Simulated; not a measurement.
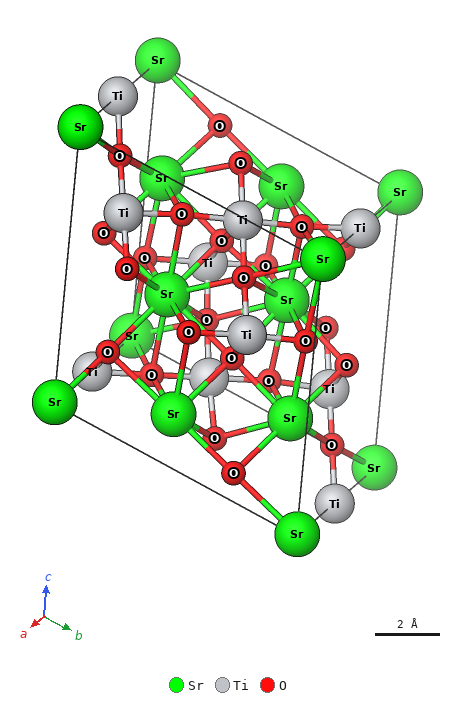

Fig. 1: The starting structure (ball-and-stick view of the cell of the calculation, seen slightly off an axis). An atom can appear more than once, as a periodic image.

**Geometry relaxation, with input and output: SrTiO₃ (part 1 of 3)**

- system: SrTiO₃ (35 atoms in the cell)
- method: DFT PBE, scalar-relativistic, plane waves, PAW, no spin polarisation

The structure derives from a Materials Project entry. It belongs to a series of runs on one base structure; here: the perfect supercell shaken and relaxed.

## The input
```yaml
crystal:
  lattice:
    - [-3.9364351278, 3.9364351278, -3.9364351278]
    - [7.8728702555, 3.9364351278, 0.0]
    - [0.0, -7.8728702555, -3.9364351278]
  atoms:
    - { symbol: Sr, position: [0.5700641789, 0.2850278713, 0.4316332424] }
    - { symbol: Sr, position: [0.8536853825, 0.4324465756, 0.1356591598] }
    - { symbol: Sr, position: [0.2840641006, 0.1426830591, 0.7158408366] }
    - { symbol: Sr, position: [0.1524978938, 0.5770567813, 0.8631350475] }
    - { symbol: Sr, position: [0.4196750882, 0.7139835203, 0.5794658859] }
    - { symbol: Sr, position: [0.7231376932, 0.855625626, 0.2917045998] }
    - { symbol: Sr, position: [-7.84799e-05, 0.0027248612, 0.0083133899] }
    - { symbol: Ti, position: [0.0722610919, 0.2940766412, 0.43088169] }
    - { symbol: Ti, position: [0.3663449159, 0.4224158834, 0.1454280004] }
    - { symbol: Ti, position: [0.7941854063, 0.1458813734, 0.7148153307] }
    - { symbol: Ti, position: [0.6424012096, 0.5743612627, 0.8569754482] }
    - { symbol: Ti, position: [0.9289750695, 0.7122300356, 0.5760970704] }
    - { symbol: Ti, position: [0.2178591952, 0.8580547951, 0.276869458] }
    - { symbol: Ti, position: [0.5060006243, 0.0009154829, 0.9992733003] }
    - { symbol: O, position: [0.9342582947, 0.2197655742, 0.5815320456] }
    - { symbol: O, position: [0.2198718374, 0.3526526409, 0.2848378646] }
    - { symbol: O, position: [0.6359158969, 0.0671259005, 0.8471125969] }
    - { symbol: O, position: [0.5061053391, 0.5067223926, 0.9988758827] }
    - { symbol: O, position: [0.7663034801, 0.6345373978, 0.7078421727] }
    - { symbol: O, position: [0.0720195866, 0.7824048444, 0.4271287798] }
    - { symbol: O, position: [0.3603079473, 0.9285001259, 0.1418415795] }
    - { symbol: O, position: [0.7814983309, 0.1318934374, 0.1999897096] }
    - { symbol: O, position: [0.0634750524, 0.2888620571, 0.9244341536] }
    - { symbol: O, position: [0.4990968191, -0.0051112112, 0.4975373428] }
    - { symbol: O, position: [0.3607638075, 0.4206092045, 0.640491931] }
    - { symbol: O, position: [0.6386059876, 0.5822881837, 0.3583015355] }
    - { symbol: O, position: [0.9321221688, 0.7112694528, 0.0740829453] }
    - { symbol: O, position: [0.1961830521, 0.853814206, 0.7789744059] }
    - { symbol: O, position: [0.9960065762, 0.5017366295, 0.5009410513] }
    - { symbol: O, position: [0.2932226021, 0.6398590459, 0.2213164177] }
    - { symbol: O, position: [0.7058496206, 0.3517438671, 0.7874592083] }
    - { symbol: O, position: [0.5666151583, 0.7872609997, 0.9183372405] }
    - { symbol: O, position: [0.8656847872, 0.9271642914, 0.6411377067] }
    - { symbol: O, position: [0.1544870184, 0.0691064205, 0.359788775] }
    - { symbol: O, position: [0.4346856711, 0.2157338916, 0.0735358663] }
basis:
  ecutwfc: 420
  xc_grid: 2
kpoints:
  mp_grid: { grid: [3, 3, 3], shift: [0.0, 0.0, 0.0] }
hamiltonian:
  xc: pbe
scf:
  occupations: { method: gaussian, width: 0.02 }
output:
  forces: true
  stress: false
  eigenvalues: true
relax:
  adjacent_minimum: "off"
  f_tol: 0.03
  max_steps: 25
```

Launched with:
```bash
dft run input.yaml --threads 8 --pin off --max-ram 16384MiB --backend cpu --events-out ev --progress --plain --runs-dir out
```

## Output
```
Engine: dft, aarch64-unknown-linux-gnu
Pseudopotentials: kind: paw
Pseudopotential: Sr, paw, valence charge 10, recommended cutoff 420 eV (normal), Sr.paw
Pseudopotential: Ti, paw, valence charge 12, recommended cutoff 420 eV (normal), Ti.paw
Pseudopotential: O, paw, valence charge 6, recommended cutoff 420 eV (normal), O.paw
Functional definition: PBE
  parameter kappa = 0.804
  parameter beta = 0.06672455060314922
  exchange = pbe_x(kappa = kappa, mu = beta*pi^2/3)
  correlation = pbe_c(beta = beta)
Crystal: 35 atoms, lattice volume = 426.980 Å³
Basis set: ecut = 420 eV, 8365 PW (Γ), exchange–correlation on 96×120×120 points (8 copies of the dense FFT grid, shifted against one another)
Bands: 175, of which v1, the nominal top of the filled ones, is band 140 counted from 1 (139 counted from 0)
Symmetry: 1 space group operations
Space group: P1 (ITA 1), of the structure as read, at distance tolerance 7.5e-5 Å
k-points: 14 of 27 (time reversal used)
Non-local potential: Sr, projectors of the file, l = 0: 3, l = 1: 2, l = 2: 2
Non-local potential: Ti, projectors of the file, l = 0: 3, l = 1: 2, l = 2: 3, l = 3: 1
Non-local potential: O, projectors of the file, l = 0: 2, l = 1: 2, l = 2: 1
PAW form: soft (Blöchl's): semilocal exchange-correlation on the pseudo side does not see the compensation charge
PAW one-centre angular grid: Sr, 110 points (default); XC on 64 Gauss nodes
PAW one-centre angular grid: Ti, 590 points (default); XC on 64 Gauss nodes
PAW one-centre angular grid: O, 110 points (default); XC on 64 Gauss nodes
Initial density: superposition of atomic densities (neutral atoms: chi_scale 0, normalization atom), corrected by the library's trained network
Initial wavefunctions: pseudopotential atomic-orbital guess
Functional: x = pbe(κ = 0.804, μ = 0.2195149727645171), c = pbe(β = 0.06672455060314922)
SCF iter   1: F=—  HF=-54280.480370 eV  |F-HF|=—  |Δ(HF+E_count)|=         —  Δρ=1.88e-3  dr2=8.54e-3  ethr=1.77e-3  ⟨swp⟩=7.4  Hψ=11021  notcnv=0  defer=56
preconditioner: auto → Resta (q_TF=auto, 2.543 Å⁻¹)  ε∞=5.7  [insulator: Δε(μ)=1.724 eV  Ē_g=12.013 eV  σ=0.020 eV  W_gap=1.00  n_scr=108 (ndim 8)  ℏωp=26.0 eV  f_vac=0.001  D(μ)=0.00/eV (n_scr^D=0)  ε∞_Penn≈5.7]
SCF iter   2: F=—  HF=-54280.484516 eV  |F-HF|=—  |Δ(HF+E_count)|=   4.15e-3  Δρ=9.08e-4  dr2=1.81e-3  ethr=3.05e-6  ⟨swp⟩=3.0  Hψ=4571  notcnv=0  defer=387
SCF iter   3: F=—  HF=-54280.485495 eV  |F-HF|=—  |Δ(HF+E_count)|=   9.79e-4  Δρ=1.78e-4  dr2=1.65e-4  ethr=6.47e-7  ⟨swp⟩=2.0  Hψ=2864  notcnv=0  defer=387
iter 4 did not close the SCF: its close was put off for the readings that it lacked (scf_convergence_deferred on its scf_iter line)
SCF iter   4: F=-54280.485489 eV  HF=-54280.485499 eV  |F-HF|=9.69e-6  |Δ(HF+E_count)|=   4.06e-6  Δρ=4.75e-5  dr2=1.76e-5  ethr=5.90e-8  ⟨swp⟩=2.0  Hψ=2915  notcnv=0  defer=387
iter 5 did not close the SCF: its close was put off for the readings that it lacked (scf_convergence_deferred on its scf_iter line)
SCF iter   5: F=-54280.485497 eV  HF=-54280.485498 eV  |F-HF|=1.12e-6  |Δ(HF+E_count)|=   7.22e-7  Δρ=2.53e-5  dr2=2.23e-6  ethr=6.30e-9  ⟨swp⟩=2.0  Hψ=3506  notcnv=0  defer=387
SCF iter   6: F=-54280.485498 eV  HF=-54280.485498 eV  |F-HF|=8.13e-9  |Δ(HF+E_count)|=   2.02e-7  Δρ=3.87e-6  dr2=5.52e-8  ethr=7.96e-10  ⟨swp⟩=11.7  Hψ=12589  notcnv=0
SCF 1 converged in 6 iterations: F = -54280.485498 eV  dr2 = 5.52e-8
  greatest PAW one-centre occupation: 0.999 electrons in one spin orbital (limit 2), on the Ti atom at site 11 (counted from 0), in its partial waves of l = 0
relax step   1: F+E_penalty+E_count = -54280.48549794 eV  Δ(F+E_penalty+E_count) = +0.000e0 eV  max|allowed force component| = 2.120e0 eV/Å  Δτ_max = 0.0000 Å  (6 SCF iters, dr2 threshold 2.25e-5 eV, accepted)
Initial density: handed on by an earlier stage of this run
Initial wavefunctions: those handed on with the density
iter 1 solved again at ethr=2.93e-4 eV; its pass at ethr=3.10e-3 eV (dr2=8.21e-1 eV) is discarded
SCF iter   1: F=—  HF=-54281.392435 eV  |F-HF|=—  |Δ(HF+E_count)|=         —  Δρ=1.07e-2  dr2=8.38e-1  ethr=2.93e-4  ⟨swp⟩=1.3  Hψ=7754  notcnv=0  defer=405
preconditioner: auto → Resta (q_TF=auto, 2.543 Å⁻¹)  ε∞=5.7  [insulator: Δε(μ)=1.907 eV  Ē_g=12.068 eV  σ=0.020 eV  W_gap=1.00  n_scr=108 (ndim 8)  ℏωp=26.0 eV  f_vac=0.001  D(μ)=0.00/eV (n_scr^D=0)  ε∞_Penn≈5.7]
SCF iter   2: F=—  HF=-54281.238947 eV  |F-HF|=—  |Δ(HF+E_count)|=   1.53e-1  Δρ=5.17e-3  dr2=2.40e-1  ethr=2.93e-4  ⟨swp⟩=2.9  Hψ=2989  notcnv=0  defer=405
SCF iter   3: F=—  HF=-54281.176294 eV  |F-HF|=—  |Δ(HF+E_count)|=   6.27e-2  Δρ=1.20e-3  dr2=8.87e-3  ethr=8.58e-5  ⟨swp⟩=3.1  Hψ=3400  notcnv=0  defer=405
SCF iter   4: F=—  HF=-54281.174367 eV  |F-HF|=—  |Δ(HF+E_count)|=   1.93e-3  Δρ=4.31e-4  dr2=9.05e-4  ethr=3.17e-6  ⟨swp⟩=2.0  Hψ=3948  notcnv=0  defer=405
SCF iter   5: F=—  HF=-54281.174377 eV  |F-HF|=—  |Δ(HF+E_count)|=   1.01e-5  Δρ=1.11e-4  dr2=6.37e-5  ethr=3.23e-7  ⟨swp⟩=2.0  Hψ=3366  notcnv=0  defer=405
SCF iter   6: F=-54281.174390 eV  HF=-54281.174394 eV  |F-HF|=3.68e-6  |Δ(HF+E_count)|=   1.66e-5  Δρ=5.53e-5  dr2=9.81e-6  ethr=2.27e-8  ⟨swp⟩=13.9  Hψ=12558  notcnv=0
SCF 2 converged in 6 iterations: F = -54281.174390 eV  dr2 = 9.81e-6
relax step   2: F+E_penalty+E_count = -54281.17439039 eV  Δ(F+E_penalty+E_count) = -6.889e-1 eV  max|allowed force component| = 5.247e-1 eV/Å  Δτ_max = 0.1962 Å  (6 SCF iters, dr2 threshold 1.00e-4 eV, accepted)
iter 1 solved again at ethr=5.89e-4 eV; its pass at ethr=3.10e-3 eV (dr2=1.65e0 eV) is discarded
SCF iter   1: F=—  HF=-54281.858622 eV  |F-HF|=—  |Δ(HF+E_count)|=         —  Δρ=1.52e-2  dr2=1.66e0  ethr=5.89e-4  ⟨swp⟩=1.0  Hψ=8978  notcnv=0  defer=413
preconditioner: auto → Resta (q_TF=auto, 2.543 Å⁻¹)  ε∞=5.6  [insulator: Δε(μ)=2.181 eV  Ē_g=12.116 eV  σ=0.020 eV  W_gap=1.00  n_scr=108 (ndim 8)  ℏωp=26.0 eV  f_vac=0.000  D(μ)=0.00/eV (n_scr^D=0)  ε∞_Penn≈5.6]
SCF iter   2: F=—  HF=-54281.579019 eV  |F-HF|=—  |Δ(HF+E_count)|=   2.80e-1  Δρ=8.02e-3  dr2=5.25e-1  ethr=5.89e-4  ⟨swp⟩=2.7  Hψ=2464  notcnv=0  defer=413
SCF iter   3: F=—  HF=-54281.448400 eV  |F-HF|=—  |Δ(HF+E_count)|=   1.31e-1  Δρ=1.59e-3  dr2=2.08e-2  ethr=1.88e-4  ⟨swp⟩=3.4  Hψ=3343  notcnv=0  defer=414
SCF iter   4: F=—  HF=-54281.446030 eV  |F-HF|=—  |Δ(HF+E_count)|=   2.37e-3  Δρ=6.38e-4  dr2=1.47e-3  ethr=7.44e-6  ⟨swp⟩=3.4  Hψ=4047  notcnv=0  defer=408
SCF iter   5: F=—  HF=-54281.445227 eV  |F-HF|=—  |Δ(HF+E_count)|=   8.04e-4  Δρ=1.31e-4  dr2=8.01e-5  ethr=5.24e-7  ⟨swp⟩=2.0  Hψ=3705  notcnv=0  defer=408
SCF iter   6: F=-54281.445251 eV  HF=-54281.445252 eV  |F-HF|=2.51e-7  |Δ(HF+E_count)|=   2.50e-5  Δρ=4.74e-5  dr2=8.10e-6  ethr=6.14e-9  ⟨swp⟩=15.6  Hψ=13273  notcnv=0
SCF 3 converged in 6 iterations: F = -54281.445251 eV  dr2 = 8.10e-6
  greatest PAW one-centre occupation: 0.999 electrons in one spin orbital (limit 2), on the Ti atom at site 10 (counted from 0), in its partial waves of l = 0
relax step   3: F+E_penalty+E_count = -54281.44525134 eV  Δ(F+E_penalty+E_count) = -2.709e-1 eV  max|allowed force component| = 1.321e-1 eV/Å  Δτ_max = 0.1757 Å  (6 SCF iters, dr2 threshold 1.72e-5 eV, accepted)
SCF iter   1: F=—  HF=-54281.494246 eV  |F-HF|=—  |Δ(HF+E_count)|=         —  Δρ=6.52e-3  dr2=1.52e-1  ethr=8.02e-4  ⟨swp⟩=4.0  Hψ=4940  notcnv=0  defer=412
preconditioner: auto → Resta (q_TF=auto, 2.543 Å⁻¹)  ε∞=5.6  [insulator: Δε(μ)=2.126 eV  Ē_g=12.141 eV  σ=0.020 eV  W_gap=1.00  n_scr=108 (ndim 8)  ℏωp=26.0 eV  f_vac=0.000  D(μ)=0.00/eV (n_scr^D=0)  ε∞_Penn≈5.6]
SCF iter   2: F=—  HF=-54281.465199 eV  |F-HF|=—  |Δ(HF+E_count)|=   2.90e-2  Δρ=3.48e-3  dr2=4.58e-2  ethr=5.42e-5  ⟨swp⟩=2.0  Hψ=2906  notcnv=0  defer=412
SCF iter   3: F=—  HF=-54281.454254 eV  |F-HF|=—  |Δ(HF+E_count)|=   1.09e-2  Δρ=4.06e-4  dr2=5.21e-4  ethr=1.64e-5  ⟨swp⟩=2.0  Hψ=3197  notcnv=0  defer=412
SCF iter   4: F=—  HF=-54281.453457 eV  |F-HF|=—  |Δ(HF+E_count)|=   7.96e-4  Δρ=1.61e-4  dr2=7.18e-5  ethr=1.86e-7  ⟨swp⟩=2.0  Hψ=3508  notcnv=0  defer=412
SCF iter   5: F=—  HF=-54281.453459 eV  |F-HF|=—  |Δ(HF+E_count)|=   1.44e-6  Δρ=3.58e-5  dr2=5.12e-6  ethr=2.56e-8  ⟨swp⟩=2.0  Hψ=3508  notcnv=0  defer=412
SCF iter   6: F=-54281.453461 eV  HF=-54281.453461 eV  |F-HF|=7.70e-8  |Δ(HF+E_count)|=   2.45e-6  Δρ=7.34e-6  dr2=2.50e-7  ethr=3.89e-10  ⟨swp⟩=14.0  Hψ=12324  notcnv=0
SCF 4 converged in 6 iterations: F = -54281.453461 eV  dr2 = 2.50e-7
relax step   4: F+E_penalty+E_count = -54281.45346131 eV  Δ(F+E_penalty+E_count) = -8.210e-3 eV  max|allowed force component| = 6.664e-2 eV/Å  Δτ_max = 0.0506 Å  (6 SCF iters, dr2 threshold 1.09e-6 eV, accepted)
SCF iter   1: F=—  HF=-54281.476482 eV  |F-HF|=—  |Δ(HF+E_count)|=         —  Δρ=3.18e-3  dr2=3.67e-2  ethr=1.17e-4  ⟨swp⟩=3.9  Hψ=4900  notcnv=0  defer=411
preconditioner: auto → Resta (q_TF=auto, 2.543 Å⁻¹)  ε∞=5.6  [insulator: Δε(μ)=2.165 eV  Ē_g=12.099 eV  σ=0.020 eV  W_gap=1.00  n_scr=108 (ndim 8)  ℏωp=26.0 eV  f_vac=0.000  D(μ)=0.00/eV (n_scr^D=0)  ε∞_Penn≈5.6]
SCF iter   2: F=—  HF=-54281.469495 eV  |F-HF|=—  |Δ(HF+E_count)|=   6.99e-3  Δρ=1.70e-3  dr2=1.12e-2  ethr=1.31e-5  ⟨swp⟩=2.0  Hψ=2907  notcnv=0  defer=411
SCF iter   3: F=—  HF=-54281.466841 eV  |F-HF|=—  |Δ(HF+E_count)|=   2.65e-3  Δρ=1.85e-4  dr2=9.14e-5  ethr=4.00e-6  ⟨swp⟩=2.0  Hψ=3203  notcnv=0  defer=411
SCF iter   4: F=—  HF=-54281.465945 eV  |F-HF|=—  |Δ(HF+E_count)|=   8.96e-4  Δρ=5.32e-5  dr2=7.98e-6  ethr=3.26e-8  ⟨swp⟩=2.0  Hψ=3778  notcnv=0  defer=411
SCF iter   5: F=—  HF=-54281.465946 eV  |F-HF|=—  |Δ(HF+E_count)|=   1.18e-6  Δρ=1.45e-5  dr2=7.95e-7  ethr=2.85e-9  ⟨swp⟩=2.0  Hψ=3803  notcnv=0  defer=411
SCF iter   6: F=-54281.465947 eV  HF=-54281.465947 eV  |F-HF|=6.26e-10  |Δ(HF+E_count)|=   2.85e-7  Δρ=3.73e-6  dr2=5.08e-8  ethr=3.57e-11  ⟨swp⟩=14.5  Hψ=12571  notcnv=0
SCF 5 converged in 6 iterations: F = -54281.465947 eV  dr2 = 5.08e-8
relax step   5: F+E_penalty+E_count = -54281.46594670 eV  Δ(F+E_penalty+E_count) = -1.249e-2 eV  max|allowed force component| = 3.588e-3 eV/Å  Δτ_max = 0.0245 Å  (6 SCF iters, accepted)
```

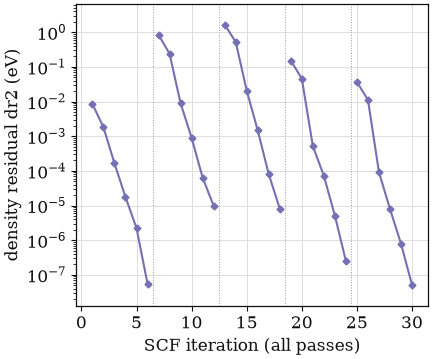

Fig. 2: Convergence of the self-consistent field: density residual dr2 against the SCF iteration. The dotted lines part the SCF passes of the relaxation: geometry steps, rejected trials and re-solves on a re-selected basis. The 5 passes take 6 iterations each, 30 in all.

The PBE relaxation behind this (35 atoms in its input) took 1.7 min of wall time on 8 threads of Arm Neoverse V2, with a peak memory of 3.2 GiB. The host was shared, so the time is rough. The program was a development build.
